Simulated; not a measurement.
## Geometry relaxation, with input and output: BH$_{7}$O$_{4}$ (part 1 of 3)

The run: geometry relaxation of BH$_{7}$O$_{4}$. Method and program: RKS PBE0-D4/def2-TZVP.

The geometry is a transition state displaced along its imaginary mode. The reaction was set up to form B1–O6, H5–O8 and H2–H7 and to break B1–H2, H5–O6 and H7–O8 (atoms counted from 1 in the order of the input); sticks are drawn by distance alone. Figures and captions count atoms from 1; the log counts them from 0 in places.

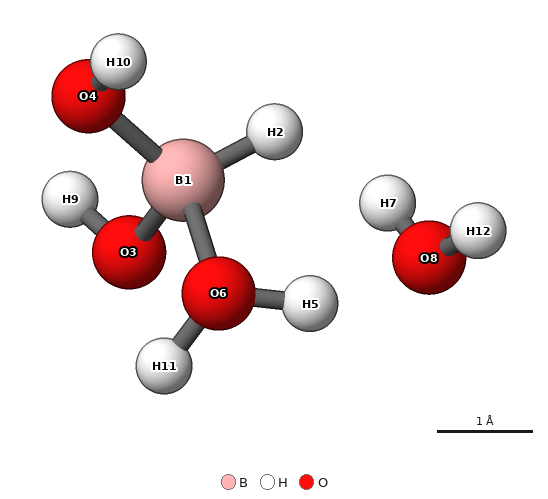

**Figure 1.** The starting structure (ball-and-stick view, seen at a tilt; atoms are numbered from 1 in the order of the input).

The input:
```yaml
crystal:
  periodic: [false, false, false]
  atoms:
    - {symbol: B, position_ang: [-0.500770, 0.162618, -0.558725]}
    - {symbol: H, position_ang: [0.504258, -0.018483, -0.978985]}
    - {symbol: O, position_ang: [-1.493536, -0.855828, -0.749995]}
    - {symbol: O, position_ang: [-1.030854, 1.471133, -0.918224]}
    - {symbol: H, position_ang: [0.563262, -0.373059, 1.183926]}
    - {symbol: O, position_ang: [-0.270958, 0.121402, 1.097224]}
    - {symbol: H, position_ang: [1.481015, -0.568375, -0.016129]}
    - {symbol: O, position_ang: [1.774475, -0.869572, 0.631316]}
    - {symbol: H, position_ang: [-2.006083, -0.638251, -1.531682]}
    - {symbol: H, position_ang: [-0.446569, 2.172953, -0.611826]}
    - {symbol: H, position_ang: [-1.084250, -0.285712, 1.467325]}
    - {symbol: H, position_ang: [2.509909, -0.318726, 0.985676]}
basis:
  gaussian: {orbitals: def2-TZVP}
hamiltonian: {xc: pbe0, dispersion: d4}
relax: {f_tol: 0.005, max_steps: 200}
```

Hardware: 8 threads of AMD EPYC, 54 GiB of memory available, shared host.

Launch command:
```bash
dft run in.yaml --threads 8 --pin off --events-out ev --progress --plain --max-ram 19148MiB
```

What the program printed:
```
Functional definition: PBE0
  name "PBE0"
  cite "Adamo & Barone, J. Chem. Phys. 110, 6158 (1999) doi:10.1063/1.478522"
  cite "Perdew, Burke & Ernzerhof, Phys. Rev. Lett. 77, 3865 (1996) doi:10.1103/PhysRevLett.77.3865"
  parent pbe
  parameter a = 0.25
  parameter kappa = 0.804
  parameter beta = 0.06672455060314922
  exchange = (1 - a)*pbe_x(kappa = kappa, mu = beta*pi^2/3) + a*exact_x
  correlation = pbe_c(beta = beta)
1081 factors; their error is unknown
mean field evaluation 1: about -8960.2970 eV, gradient 9.1e1 eV
mean field evaluation 2: about -8946.7769 eV, gradient 1.3e2 eV
mean field evaluation 4: about -8973.0262 eV, gradient 5.9e0 eV
mean field evaluation 8: about -8973.0794 eV, gradient 6.8e-2 eV
mean field evaluation 16: about -8973.0917 eV, gradient 7.3e-5 eV
mean field -8973.09171320 eV, -329.7550382802 hartree, gradient 1.4e-5 eV, S^2 0.000000; 0 other end points of the search recorded, 0 dependent functions left out
the calculation of the forces begins
reference -8973.09174311 eV, -329.7550393792 hartree; 22, 22 occupied and 175, 175 virtual orbitals, 1081 factors
relax step   1: F+E_penalty+E_count = -8973.23216221 eV  Δ(F+E_penalty+E_count) = +0.000e0 eV  max|allowed force component| = 1.782e1 eV/Å  Δτ_max = 0.0000 Å  (28 SCF iters, accepted)
these checks for a lower state are left out or cut short: starts, cluster_reference, orbital_swaps, neighbouring_geometries, increment
1081 factors; their error is unknown
mean field -8975.30546274 eV, -329.8363920752 hartree, gradient 2.7e-5 eV, S^2 0.000000; 0 other end points of the search recorded, 0 dependent functions left out
[... from here on the field's lines of each further geometry are left out, up to the last ...]
relax step   2: F+E_penalty+E_count = -8975.44180835 eV  Δ(F+E_penalty+E_count) = -2.210e0 eV  max|allowed force component| = 1.970e0 eV/Å  Δτ_max = 0.1945 Å  (35 SCF iters, accepted)
relax step   3: F+E_penalty+E_count = -8975.57073776 eV  Δ(F+E_penalty+E_count) = -1.289e-1 eV  max|allowed force component| = 1.275e0 eV/Å  Δτ_max = 0.1933 Å  (30 SCF iters, accepted)
relax step   4: F+E_penalty+E_count = -8975.60840658 eV  Δ(F+E_penalty+E_count) = -3.767e-2 eV  max|allowed force component| = 4.714e-1 eV/Å  Δτ_max = 0.2000 Å  (36 SCF iters, accepted)
relax step   5: F+E_penalty+E_count = -8975.65135858 eV  Δ(F+E_penalty+E_count) = -4.295e-2 eV  max|allowed force component| = 9.577e-1 eV/Å  Δτ_max = 0.1933 Å  (30 SCF iters, accepted)
relax step   6: F+E_penalty+E_count = -8975.68542572 eV  Δ(F+E_penalty+E_count) = -3.407e-2 eV  max|allowed force component| = 2.951e-1 eV/Å  Δτ_max = 0.1997 Å  (35 SCF iters, accepted)
relax step   7: F+E_penalty+E_count = -8975.72507125 eV  Δ(F+E_penalty+E_count) = -3.965e-2 eV  max|allowed force component| = 2.533e-1 eV/Å  Δτ_max = 0.1413 Å  (29 SCF iters, accepted)
relax step   8: F+E_penalty+E_count = -8975.74088197 eV  Δ(F+E_penalty+E_count) = -1.581e-2 eV  max|allowed force component| = 7.430e-1 eV/Å  Δτ_max = 0.1578 Å  (36 SCF iters, accepted)
relax step   9: F+E_penalty+E_count = -8975.77135956 eV  Δ(F+E_penalty+E_count) = -3.048e-2 eV  max|allowed force component| = 1.228e0 eV/Å  Δτ_max = 0.1476 Å  (30 SCF iters, accepted)
relax step  10: F+E_penalty+E_count = -8975.71090097 eV  Δ(F+E_penalty+E_count) = +6.046e-2 eV  max|allowed force component| = 1.567e0 eV/Å  Δτ_max = 0.1951 Å  (35 SCF iters, rejected (line search))
relax step  11: F+E_penalty+E_count = -8975.81250348 eV  Δ(F+E_penalty+E_count) = -4.114e-2 eV  max|allowed force component| = 8.431e-1 eV/Å  Δτ_max = 0.0976 Å  (30 SCF iters, accepted)
relax step  12: F+E_penalty+E_count = -8975.81432399 eV  Δ(F+E_penalty+E_count) = -1.821e-3 eV  max|allowed force component| = 5.745e-1 eV/Å  Δτ_max = 0.0983 Å  (29 SCF iters, accepted)
relax step  13: F+E_penalty+E_count = -8975.82934964 eV  Δ(F+E_penalty+E_count) = -1.503e-2 eV  max|allowed force component| = 2.940e-1 eV/Å  Δτ_max = 0.1500 Å  (29 SCF iters, accepted)
relax step  14: F+E_penalty+E_count = -8975.82318787 eV  Δ(F+E_penalty+E_count) = +6.162e-3 eV  max|allowed force component| = 6.964e-1 eV/Å  Δτ_max = 0.1963 Å  (29 SCF iters, rejected (line search))
relax step  15: F+E_penalty+E_count = -8975.84481785 eV  Δ(F+E_penalty+E_count) = -1.547e-2 eV  max|allowed force component| = 2.418e-1 eV/Å  Δτ_max = 0.0982 Å  (29 SCF iters, accepted)
relax step  16: F+E_penalty+E_count = -8975.85493490 eV  Δ(F+E_penalty+E_count) = -1.012e-2 eV  max|allowed force component| = 4.099e-1 eV/Å  Δτ_max = 0.0981 Å  (30 SCF iters, accepted)
relax step  17: F+E_penalty+E_count = -8975.86660174 eV  Δ(F+E_penalty+E_count) = -1.167e-2 eV  max|allowed force component| = 4.176e-1 eV/Å  Δτ_max = 0.1433 Å  (29 SCF iters, accepted)
relax step  18: F+E_penalty+E_count = -8975.88164694 eV  Δ(F+E_penalty+E_count) = -1.505e-2 eV  max|allowed force component| = 7.306e-1 eV/Å  Δτ_max = 0.1996 Å  (29 SCF iters, accepted)
relax step  19: F+E_penalty+E_count = -8975.91492547 eV  Δ(F+E_penalty+E_count) = -3.328e-2 eV  max|allowed force component| = 8.157e-1 eV/Å  Δτ_max = 0.1972 Å  (29 SCF iters, accepted)
relax step  20: F+E_penalty+E_count = -8975.97015570 eV  Δ(F+E_penalty+E_count) = -5.523e-2 eV  max|allowed force component| = 4.029e-1 eV/Å  Δτ_max = 0.1995 Å  (29 SCF iters, accepted)
relax step  21: F+E_penalty+E_count = -8976.00346495 eV  Δ(F+E_penalty+E_count) = -3.331e-2 eV  max|allowed force component| = 2.053e-1 eV/Å  Δτ_max = 0.1996 Å  (29 SCF iters, accepted)
relax step  22: F+E_penalty+E_count = -8976.00315830 eV  Δ(F+E_penalty+E_count) = +3.067e-4 eV  max|allowed force component| = 5.556e-1 eV/Å  Δτ_max = 0.1878 Å  (29 SCF iters, rejected (line search))
relax step  23: F+E_penalty+E_count = -8976.01515930 eV  Δ(F+E_penalty+E_count) = -1.169e-2 eV  max|allowed force component| = 8.175e-2 eV/Å  Δτ_max = 0.0939 Å  (30 SCF iters, accepted)
relax step  24: F+E_penalty+E_count = -8976.02185762 eV  Δ(F+E_penalty+E_count) = -6.698e-3 eV  max|allowed force component| = 5.381e-2 eV/Å  Δτ_max = 0.0999 Å  (30 SCF iters, accepted)
relax step  25: F+E_penalty+E_count = -8976.02309141 eV  Δ(F+E_penalty+E_count) = -1.234e-3 eV  max|allowed force component| = 5.969e-1 eV/Å  Δτ_max = 0.1450 Å  (30 SCF iters, accepted)
relax step  26: F+E_penalty+E_count = -8976.02843693 eV  Δ(F+E_penalty+E_count) = -5.346e-3 eV  max|allowed force component| = 7.506e-2 eV/Å  Δτ_max = 0.0229 Å  (31 SCF iters, accepted)
relax step  27: F+E_penalty+E_count = -8976.02949234 eV  Δ(F+E_penalty+E_count) = -1.055e-3 eV  max|allowed force component| = 3.452e-2 eV/Å  Δτ_max = 0.0388 Å  (29 SCF iters, accepted)
relax step  28: F+E_penalty+E_count = -8976.02973565 eV  Δ(F+E_penalty+E_count) = -2.433e-4 eV  max|allowed force component| = 2.308e-1 eV/Å  Δτ_max = 0.1046 Å  (29 SCF iters, accepted)
relax step  29: F+E_penalty+E_count = -8976.03032512 eV  Δ(F+E_penalty+E_count) = -5.895e-4 eV  max|allowed force component| = 6.027e-2 eV/Å  Δτ_max = 0.0161 Å  (30 SCF iters, accepted)
relax step  30: F+E_penalty+E_count = -8976.03049374 eV  Δ(F+E_penalty+E_count) = -1.686e-4 eV  max|allowed force component| = 3.790e-2 eV/Å  Δτ_max = 0.0089 Å  (31 SCF iters, accepted)
relax step  31: F+E_penalty+E_count = -8976.03054759 eV  Δ(F+E_penalty+E_count) = -5.384e-5 eV  max|allowed force component| = 6.474e-3 eV/Å  Δτ_max = 0.0088 Å  (32 SCF iters, accepted)
relax step  32: F+E_penalty+E_count = -8976.03049101 eV  Δ(F+E_penalty+E_count) = +5.658e-5 eV  max|allowed force component| = 5.078e-2 eV/Å  Δτ_max = 0.0075 Å  (32 SCF iters, rejected (line search))
the calculation of the forces begins
reference -8975.90208926 eV, -329.8583176955 hartree; 22, 22 occupied and 175, 175 virtual orbitals, 1081 factors
relax step  33: F+E_penalty+E_count = -8976.03056904 eV  Δ(F+E_penalty+E_count) = -2.145e-5 eV  max|allowed force component| = 4.582e-3 eV/Å  Δτ_max = 0.0037 Å  (32 SCF iters, accepted)
1081 factors; their error is unknown
mean field evaluation 256: about -8949.9256 eV, gradient 1.3e2 eV
```

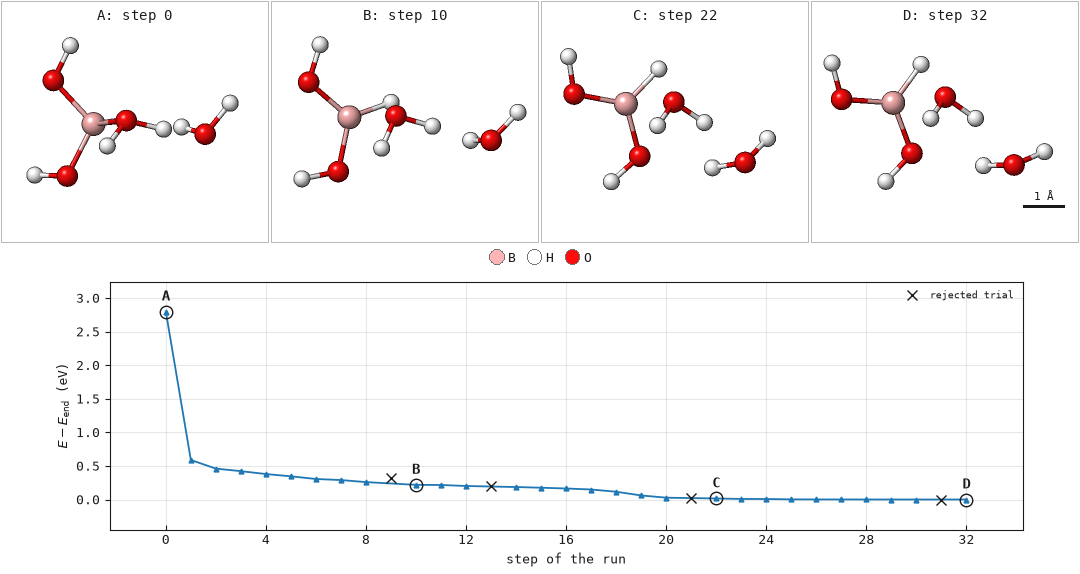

**Figure 2.** Frames of the relaxation (ball-and-stick view, seen at a tilt) above the curves, on which the letters mark them (the first geometry is step 0 here and step 1 in the log).

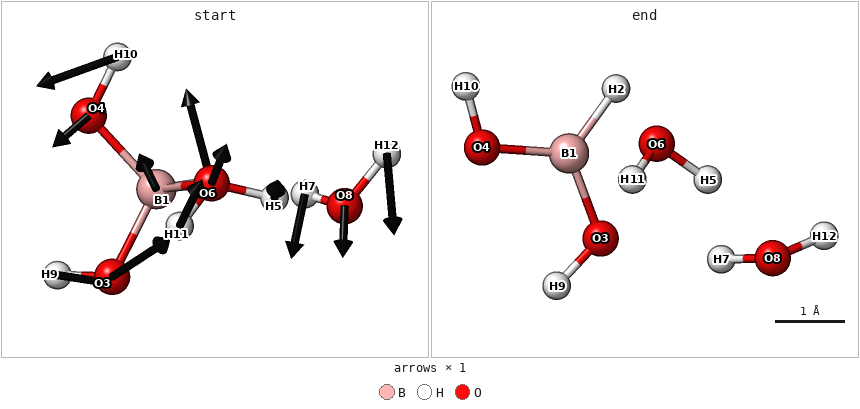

**Figure 3.** Before (left) and after (right) the relaxation, at one scale (ball-and-stick view, seen at a tilt). The black arrows give the displacements, at true length. The largest move after the best rigid fit is that of H2, 1.40 Å. By element the largest moves are H 1.40 Å, O 1.36 Å, B 0.73 Å. Distances before and after: B1–O6 1.672 → 2.668 Å, H7–O8 0.772 → 0.972 Å, B1–O4 1.457 → 1.360 Å, B1–H2 1.104 → 1.193 Å. Bonds break: B1–O6 (1.67 → 2.67 Å). Among the angles that change: H5–O6–H11 117.7° → 105.2°, H2–B1–O4 112.6° → 123.9°, O3–B1–O4 110.7° → 117.7°. The energy falls by 2.798 eV in 32 geometry steps. The largest force component goes from 18 to 0.0046 eV/Å. The line search rejected the trial steps at points 9, 13, 21, 31 (counted from 0) and went back. (Atoms are counted from 1 in the order of the input.)

```
mean field -8975.90205858 eV, -329.8583165679 hartree, gradient 8.7e-6 eV, S^2 0.000000; 1 other end points of the search recorded, 0 dependent functions left out
the calculation of the forces begins
reference -8975.90208926 eV, -329.8583176955 hartree; 22, 22 occupied and 175, 175 virtual orbitals, 1081 factors
Total energy: -8976.03059972 eV, -329.8630403676 hartree
Atom 0 at    -0.400241     0.705738    -1.042848 Å, force     0.004411    -0.003575    -0.001023 eV/Å
Atom 1 at     0.566126     1.401288    -0.962085 Å, force    -0.000978     0.001601     0.000167 eV/Å
Atom 2 at    -0.211180    -0.634124    -1.279615 Å, force    -0.003126     0.004582     0.001863 eV/Å
Atom 3 at    -1.674641     1.178644    -1.065661 Å, force    -0.002821    -0.000186     0.000695 eV/Å
Atom 4 at     0.536032    -0.119211     1.530941 Å, force    -0.000494     0.001159     0.000925 eV/Å
Atom 5 at    -0.100783     0.613857     1.606762 Å, force     0.000653    -0.001365    -0.000592 eV/Å
Atom 6 at     1.025525    -1.388718    -0.069750 Å, force    -0.000391     0.000197    -0.001182 eV/Å
Atom 7 at     1.463300    -1.551481     0.782570 Å, force     0.000241    -0.000331     0.000546 eV/Å
Atom 8 at    -1.050718    -1.097569    -1.367640 Å, force     0.001531    -0.002277    -0.000572 eV/Å
Atom 9 at    -1.725416     2.114078    -0.863092 Å, force     0.001240     0.000316    -0.000424 eV/Å
Atom 10 at    -0.833427     0.259117     2.114529 Å, force     0.000100     0.000363    -0.000378 eV/Å
Atom 11 at     2.405322    -1.481518     0.615791 Å, force    -0.000365    -0.000484    -0.000024 eV/Å
Dipole moment:    -0.087237    -0.050402    -0.133072 e Å
```

Trajectory as extended XYZ (Å, eV, eV/Å), 33 frames, from step=1 to step=33:
```
12
Properties=species:S:1:pos:R:3:forces:R:3 step=1 energy=-8973.23216
B    -0.5008    0.1626   -0.5587   -4.3756   1.6274   0.4891
H     0.5043   -0.0185   -0.9790    2.8305  -0.5033  -1.2051
O    -1.4935   -0.8558   -0.7500    0.5088   0.1615   0.0324
O    -1.0309    1.4711   -0.9182    0.4757  -0.6348   0.6501
H     0.5633   -0.3731    1.1839    0.4580  -1.0703   0.8880
O    -0.2710    0.1214    1.0972   -2.7716   1.2368  -0.2021
H     1.4810   -0.5684   -0.0161   -6.7535   7.6768 -17.2983
O     1.7745   -0.8696    0.6313    9.7747  -7.7083  17.8246
H    -2.0061   -0.6383   -1.5317   -0.0809  -0.0048   0.1345
H    -0.4466    2.1730   -0.6118   -0.1304  -0.1345  -0.2703
H    -1.0842   -0.2857    1.4673    0.9027   0.1212  -0.3092
H     2.5099   -0.3187    0.9857   -0.8384  -0.7677  -0.7339
12
Properties=species:S:1:pos:R:3:forces:R:3 step=2 energy=-8975.44181
B    -0.5704    0.2075   -0.5803   -1.9702   0.7997   0.3386
H     0.5044    0.0355   -1.0202    1.3618  -0.2435  -0.3917
O    -1.5109   -0.8509   -0.7618    0.2814   0.2977  -0.1493
O    -1.1093    1.5044   -0.8860    0.4487  -0.4594   0.4085
H     0.5455   -0.3714    1.2105   -0.3400  -0.2076   0.2716
O    -0.3167    0.1313    1.0732   -0.3693   0.4509  -0.2465
H     1.6036   -0.6750   -0.1206    0.3295   0.0829  -0.1582
O     1.8917   -0.9184    0.7786    0.4074  -0.1632   0.4037
H    -2.0644   -0.6376   -1.5164   -0.1005  -0.0567   0.1040
H    -0.4748    2.1966   -0.6639   -0.2363  -0.2066  -0.2413
H    -1.1098   -0.2876    1.4367    0.3225  -0.1499  -0.0299
H     2.6110   -0.3343    1.0500   -0.1349  -0.1443  -0.3095
```

Run time: the PBE0-D4/def2-TZVP run behind this (12 atoms in its input) took 53 s on 8 threads of AMD EPYC 7R13. The machine was shared with other jobs. The program was a development build.
